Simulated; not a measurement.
# Run report: C₂H₂ClFOSi, single-point calculation

The run: single-point calculation of C₂H₂ClFOSi. Method and program: RKS CAM-B3LYP/cc-pVDZ.

The geometry was changed on purpose from one at this level: PBE0-D4/def2-TZVP. Figures and captions count atoms from 1; the log counts them from 0 in places.

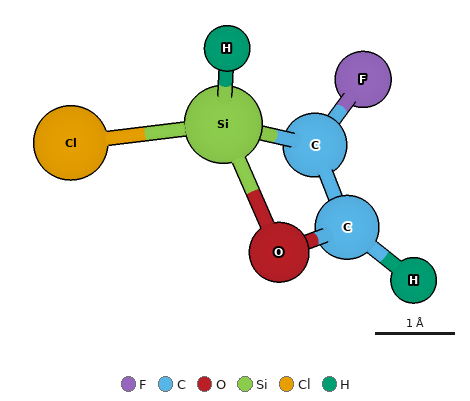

*The structure as given in the input (ball-and-stick view, seen at a tilt).*

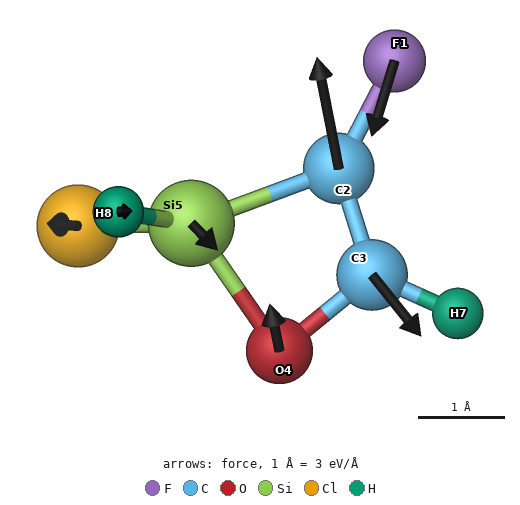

*Forces on the atoms as black arrows (ball-and-stick view, seen at a tilt; atoms are numbered from 1 in the order of the input); the smallest are left out.*

The largest act on C2 (4.14 eV/Å); F1 (2.81 eV/Å); C3 (2.78 eV/Å); O4 (1.78 eV/Å), among others. The geometry is not a stationary point of this energy.

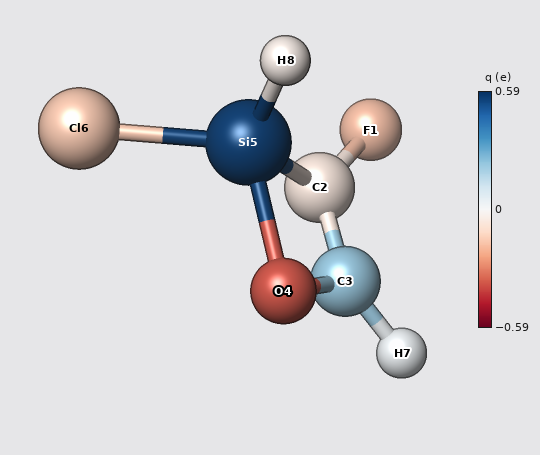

*Mulliken charges, as the colour of each atom (ball-and-stick view, seen at a tilt; atoms are numbered from 1 in the order of the input; Mulliken charges depend strongly on the basis).*

By element: F −0.20, C −0.07 to +0.23, O −0.37, Si +0.56, Cl −0.16 and H −0.03 to +0.03 e.

These pictures come from the run below.

### The input
```yaml
crystal:
  periodic: [false, false, false]
  atoms:
    - {symbol: F, position_ang: [0.556491, -1.448016, 1.768696]}
    - {symbol: C, position_ang: [0.439201, -0.477586, 0.742778]}
    - {symbol: C, position_ang: [1.131378, -0.233605, -0.348717]}
    - {symbol: O, position_ang: [0.464017, 0.648789, -1.196020]}
    - {symbol: Si, position_ang: [-0.986158, 0.318138, -0.164989]}
    - {symbol: Cl, position_ang: [-1.667839, 2.068861, 0.505873]}
    - {symbol: H, position_ang: [2.134873, -0.551197, -0.667021]}
    - {symbol: H, position_ang: [-2.170478, -0.288578, -0.823301]}
basis:
  gaussian: {orbitals: cc-pVDZ}
hamiltonian: {xc: {name: CAM-B3LYP}}
accuracy: high
output: {forces: true}
```

Command:
```bash
dft run in.yaml --threads 4 --pin off --events-out ev --progress --plain --max-ram 10444MiB
```

### Log
```
Functional definition: CAM-B3LYP
  name "CAM-B3LYP"
  cite "Yanai, Tew & Handy, Chem. Phys. Lett. 393, 51 (2004) doi:10.1016/j.cplett.2004.06.011"
  cite "Iikura, Tsuneda, Yanai & Hirao, J. Chem. Phys. 115, 3540 (2001) doi:10.1063/1.1383587"
  cite "Becke, Phys. Rev. A 38, 3098 (1988) doi:10.1103/PhysRevA.38.3098"
  cite "Lee, Yang & Parr, Phys. Rev. B 37, 785 (1988) doi:10.1103/PhysRevB.37.785"
  cite "Vosko, Wilk & Nusair, Can. J. Phys. 58, 1200 (1980) doi:10.1139/p80-159"
  parameter alpha = 0.19
  parameter beta = 0.46
  parameter omega = 0.33/bohr
  parameter ac = 0.81
  # Exact exchange under (alpha + beta erf(omega r))/r, Becke's under what is left of 1/r.
  exchange = (1 - alpha - beta)*b88_x + beta*b88_x_sr(omega) + alpha*exact_x + beta*exact_x_lr(omega)
  correlation = (1 - ac)*vwn5_c + ac*lyp_c
2314 factors; integrals over basis functions are off by at most 3.7e-9 eV
438 factors; integrals over basis functions are off by at most 2.3e-9 eV
mean field evaluation 1: about -27265.2129 eV, gradient 4.0e1 eV
mean field evaluation 2: about -27263.6603 eV, gradient 5.2e1 eV
mean field evaluation 4: about -27268.4683 eV, gradient 2.2e0 eV
mean field evaluation 8: about -27268.6706 eV, gradient 2.7e-1 eV
mean field evaluation 16: about -27268.6708 eV, gradient 2.9e-4 eV
mean field -27268.67076667 eV, -1002.1051673062 hartree, gradient 8.9e-8 eV, S^2 0.000000; 0 other end points of the search recorded, 0 dependent functions left out
the calculation of the forces begins
reference -27268.67078558 eV, -1002.1051680013 hartree; 31, 31 occupied and 71, 71 virtual orbitals, 2314 factors
Total energy: -27268.67078558 eV, -1002.1051680013 hartree
Atom 0 at     0.556491    -1.448016     1.768696 Å, force     0.310979     1.934154    -2.021490 eV/Å
Atom 1 at     0.439201    -0.477586     0.742778 Å, force    -2.346402    -2.338003     2.483686 eV/Å
Atom 2 at     1.131378    -0.233605    -0.348717 Å, force     2.319834     0.380698    -1.477944 eV/Å
Atom 3 at     0.464017     0.648789    -1.196020 Å, force    -1.036461    -1.047479     1.007275 eV/Å
Atom 4 at    -0.986158     0.318138    -0.164989 Å, force     1.185606     0.094658    -0.633280 eV/Å
Atom 5 at    -1.667839     2.068861     0.505873 Å, force    -0.630314     1.358768     0.616861 eV/Å
Atom 6 at     2.134873    -0.551197    -0.667021 Å, force    -0.170597     0.012001     0.053857 eV/Å
Atom 7 at    -2.170478    -0.288578    -0.823301 Å, force     0.367355    -0.394796    -0.028965 eV/Å
Dipole moment:    -0.108534    -0.222591    -0.158087 e Å
```

### Key numbers

| quantity | value |
| --- | --- |
| outcome | converged |
| total energy | −27268.6708 eV |
| SCF solution under orbital rotations | stable |
| largest force (length of the vector) | 4.140 eV/Å |
| dipole moment | 1.41 D |
| hardware | 4 threads of AMD EPYC, 23 GiB of memory available, shared host |
| wall time | 4.5 s (CPU time 16 s) |
| peak memory | 0.52 GiB |
